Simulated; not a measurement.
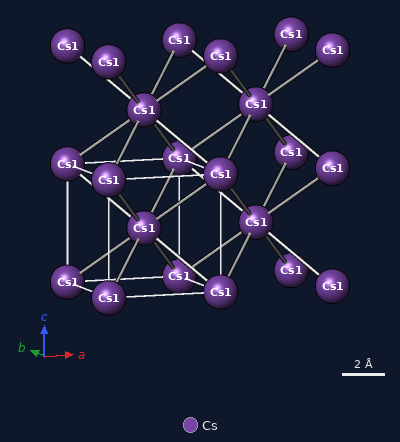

**Figure 1.** The input geometry of run A (ball-and-stick view of the cell 2 times as large as that of the calculation, set on its symmetry axes, repeated 2 × 1 × 2, seen slightly off an axis; atoms are numbered from 1 in the order of the input). Near neighbours in the crystal (not all of them lie inside the picture): Cs has 8 Cs at 4.97 Å.

## What a change does: single-point calculation on Cs

System: Cs (Im-3m, 1 atom in the cell).
Method of run A: DFT r2SCAN, scalar-relativistic, plane waves, PAW, no spin polarisation.

The structure derives from an entry of the Crystallography Open Database. Text and figures count atoms from 1; the logs count them from 0 in places.

Input, run A:
```yaml
crystal:
  lattice:
    - [-2.871375, 2.871375, 2.871375]
    - [2.871375, -2.871375, 2.871375]
    - [2.871375, 2.871375, -2.871375]
  atoms:
    - { symbol: Cs, position: [0.0, 0.0, 0.0] }
basis:
  ecutwfc: 500
kpoints:
  mp_grid: { grid: [12, 12, 12] }
hamiltonian:
  xc: r2scan
scf:
  occupations: { method: gaussian, width: 0.15 }
output:
  forces: true
  stress: true
  eigenvalues: true
```

Hardware: 1 thread of an x86-64 CPU, shared host.

Output, shortened to warnings, some set-up lines, iterations and results (run A):
```
Basis set: ecut = 500 eV, 2347 PW (Γ), exchange–correlation on 160×160×160 points (64 copies of the dense FFT grid, shifted against one another)
Symmetry: 48 space group operations
k-points: 72 of 1728
Initial density: superposition of atomic densities (neutral atoms: chi_scale 0, normalization atom), corrected by the library's trained network
[...]
SCF iter   1: F=—  HF=-5685.874074 eV  |F-HF|=—  |Δ(HF+E_count)|=         —  Δρ=2.05e-3  dr2=4.18e-3  dr2_τ=1.62e-4  ethr=1.77e-3  ⟨swp⟩=5.7  Hψ=5263  notcnv=0
SCF iter   2: F=—  HF=-5685.874931 eV  |F-HF|=—  |Δ(HF+E_count)|=   8.57e-4  Δρ=1.07e-3  dr2=1.12e-3  dr2_τ=7.00e-5  ethr=4.64e-5  ⟨swp⟩=2.4  Hψ=1553  notcnv=0
SCF iter   3: F=—  HF=-5685.874962 eV  |F-HF|=—  |Δ(HF+E_count)|=   3.07e-5  Δρ=2.03e-4  dr2=6.34e-5  dr2_τ=6.33e-6  ethr=1.24e-5  ⟨swp⟩=2.2  Hψ=943  notcnv=0  defer=1
SCF iter   4: F=—  HF=-5685.875054 eV  |F-HF|=—  |Δ(HF+E_count)|=   9.16e-5  Δρ=6.17e-5  dr2=7.40e-6  dr2_τ=1.67e-7  ethr=7.05e-7  ⟨swp⟩=2.0  Hψ=961  notcnv=0  defer=1
SCF iter   5: F=-5685.875061 eV  HF=-5685.875061 eV  |F-HF|=9.36e-8  |Δ(HF+E_count)|=   7.53e-6  Δρ=7.03e-6  dr2=6.13e-8  dr2_τ=6.46e-9  ethr=8.22e-8  ⟨swp⟩=2.0  Hψ=924  …
SCF iter   6: F=-5685.875061 eV  HF=-5685.875061 eV  |F-HF|=2.50e-9  |Δ(HF+E_count)|=   1.05e-7  Δρ=1.11e-6  dr2=1.07e-9  dr2_τ=1.55e-10  ethr=6.81e-10  ⟨swp⟩=3.5  Hψ=2841  …
SCF 1 converged in 6 iterations: F = -5685.875061 eV  dr2 = 1.07e-9
SCF converged after 6 iterations
Free energy (F): -5685.875061 eV
Harris-Foulkes:  -5685.875061 eV  (|F-HF|=2.50e-9)
Internal energy: -5685.858686 eV  (E = F + TS)
E sigma→0 (E₀):  -5685.866874 eV
Entropy (-TS):   -0.016375 eV (-16.375 meV/atom)
Fermi energy:    3.272011 eV
--- Per-component energies (eV) ---
  E_band       = -87.682217
  E_kinetic    = 141.363768
  E_local      = -355.738032  (includes V_loc(G=0)·N_el)
  E_nonlocal   = 29.391865
  E_hartree    = 123.211437
  E_xc         = -161.213513
  E_vxc        = -135.988702  (∫ρ·V_xc dr)
  E_paw        = -5093.353989  (= ΣΔE_a)
  E_vpaw       = -19.849864  (= ΣTr[D̂ρ^β])
  E_aug_tail   = -0.000000  (compensation charges beyond the density's cutoff)
  E_vtau       = 6.716067  (kinetic-family band-sum trace: ∫τ·v_τ [+ j·A + Jᵃ·Aᵃ] dr)
  E_ewald      = -369.570101
  E_core_change = 0.049879  (= ΣΔE_core)
  E_smearing   = -0.016375  (= −TS)
  E_closure    = 0.000000  (closes the sum)
  Σ components = -5685.875061   (vs F -5685.875061, Δ=0.00e0)
--- Forces (eV/Å), atoms counted from 1 ---
  atom   1  Cs     0.00000000    -0.00000000     0.00000000
  max |Σ_I F_I| component: 5.52e-33 eV/Å
--- Stress (GPa, compression-positive) ---
        0.749013       0.000000      -0.000000
       -0.000000       0.749013      -0.000000
        0.000000      -0.000000       0.749013
  P = ⅓ Tr σ = 0.7490 GPa (7.490 kbar)
```

The input of run B differs as follows (lines with − go, lines with + come):
```diff
-    - [-2.871375, 2.871375, 2.871375]
-    - [2.871375, -2.871375, 2.871375]
-    - [2.871375, 2.871375, -2.871375]
+    - [-2.9469375, 2.9469375, 2.871375]
+    - [2.9469375, -2.9469375, 2.871375]
+    - [2.9469375, 2.9469375, -2.871375]
```

Predict how the results change.

With the same functional and potentials, run B lies 20.4 meV per atom lower. The pressure goes from 0.75 to 0.56 GPa. The volume per atom goes from 94.70 to 99.75 Å³. The number of SCF iterations is the same. The irreducible k-points go from 72 to 163. The plane waves at Γ go from 2347 to 2531.

Output, shortened to warnings, some set-up lines, iterations and results (run B):
```
Basis set: ecut = 500 eV, 2531 PW (Γ), exchange–correlation on 160×160×160 points (64 copies of the dense FFT grid, shifted against one another)
Symmetry: 16 space group operations
k-points: 163 of 1728
Initial density: superposition of atomic densities (neutral atoms: chi_scale 0, normalization atom), corrected by the library's trained network
[...]
SCF iter   1: F=—  HF=-5685.894556 eV  |F-HF|=—  |Δ(HF+E_count)|=         —  Δρ=2.07e-3  dr2=4.38e-3  dr2_τ=1.58e-4  ethr=1.77e-3  ⟨swp⟩=5.8  Hψ=11992  notcnv=0
SCF iter   2: F=—  HF=-5685.895171 eV  |F-HF|=—  |Δ(HF+E_count)|=   6.14e-4  Δρ=1.08e-3  dr2=1.18e-3  dr2_τ=7.49e-5  ethr=4.87e-5  ⟨swp⟩=2.4  Hψ=3522  notcnv=0
SCF iter   3: F=—  HF=-5685.895322 eV  |F-HF|=—  |Δ(HF+E_count)|=   1.52e-4  Δρ=2.06e-4  dr2=7.16e-5  dr2_τ=6.39e-6  ethr=1.31e-5  ⟨swp⟩=2.1  Hψ=2081  notcnv=0
SCF iter   4: F=—  HF=-5685.895413 eV  |F-HF|=—  |Δ(HF+E_count)|=   9.02e-5  Δρ=6.22e-5  dr2=8.30e-6  dr2_τ=2.12e-7  ethr=7.96e-7  ⟨swp⟩=2.0  Hψ=2202  notcnv=0
SCF iter   5: F=-5685.895421 eV  HF=-5685.895421 eV  |F-HF|=6.04e-8  |Δ(HF+E_count)|=   8.48e-6  Δρ=6.89e-6  dr2=8.55e-8  dr2_τ=5.29e-9  ethr=9.23e-8  ⟨swp⟩=2.0  Hψ=2093  …
SCF iter   6: F=-5685.895421 eV  HF=-5685.895421 eV  |F-HF|=2.71e-9  |Δ(HF+E_count)|=   7.54e-8  Δρ=1.18e-6  dr2=8.61e-10  dr2_τ=1.66e-10  ethr=9.50e-10  ⟨swp⟩=3.5  Hψ=6451  …
SCF 1 converged in 6 iterations: F = -5685.895421 eV  dr2 = 8.61e-10
SCF converged after 6 iterations
Free energy (F): -5685.895421 eV
Harris-Foulkes:  -5685.895421 eV  (|F-HF|=2.71e-9)
Internal energy: -5685.879522 eV  (E = F + TS)
E sigma→0 (E₀):  -5685.887472 eV
Entropy (-TS):   -0.015899 eV (-15.899 meV/atom)
Fermi energy:    3.000614 eV
--- Per-component energies (eV) ---
  E_band       = -90.218695
  E_kinetic    = 141.227772
  E_local      = -365.835077  (includes V_loc(G=0)·N_el)
  E_nonlocal   = 29.361726
  E_hartree    = 127.012707
  E_xc         = -161.133828
  E_vxc        = -135.895290  (∫ρ·V_xc dr)
  E_paw        = -5093.342445  (= ΣΔE_a)
  E_vpaw       = -19.836933  (= ΣTr[D̂ρ^β])
  E_aug_tail   = -0.000000  (compensation charges beyond the density's cutoff)
  E_vtau       = 6.733752  (kinetic-family band-sum trace: ∫τ·v_τ [+ j·A + Jᵃ·Aᵃ] dr)
  E_ewald      = -363.220255
  E_core_change = 0.049879  (= ΣΔE_core)
  E_smearing   = -0.015899  (= −TS)
  E_closure    = -0.000000  (closes the sum)
  Σ components = -5685.895421   (vs F -5685.895421, Δ=0.00e0)
--- Forces (eV/Å), atoms counted from 1 ---
  atom   1  Cs    -0.00000000     0.00000000     0.00000000
  max |Σ_I F_I| component: 9.80e-33 eV/Å
--- Stress (GPa, compression-positive) ---
        0.548798       0.000000       0.000000
        0.000000       0.548798      -0.000000
        0.000000      -0.000000       0.571368
  P = ⅓ Tr σ = 0.5563 GPa (5.563 kbar)
```

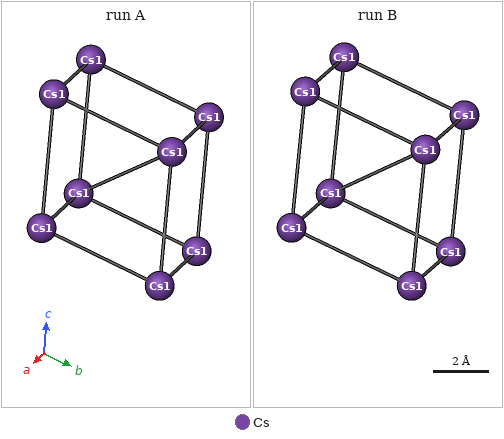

**Figure 2.** The two input geometries at one scale (ball-and-stick view of the cell of the calculation, seen slightly off an axis). The atoms keep their places relative to the cell (all moves are under 0.005 Å). The volume changes by +5.3 %, with a = b = c 4.973 → 5.061 Å (+1.8 %), α 109.5° → 108.8°, β 109.5° → 108.8°, γ 109.5° → 110.9°. Among the contacts that change: Cs1–Cs1 4.973 → 5.061 Å.

The two runs side by side:

| quantity | run A | run B |
| --- | --- | --- |
| outcome | converged | converged |
| free energy per atom (eV) | −5685.8751 | −5685.8954 |
| energy per atom, smearing taken to zero (eV) | −5685.8669 | −5685.8875 |
| gap on the mesh (eV) | 0.00 | 0.00 |
| pressure (GPa) | 0.75 | 0.56 |
| volume per atom (Å³) | 94.70 | 99.75 |
| largest force (eV/Å) | 0.000 | 0.000 |
| SCF iterations | 6 | 6 |
| irreducible k-points | 72 | 163 |
| plane waves at Γ | 2347 | 2531 |
| wall time (shared host) | 3.4 s | 6.9 s |
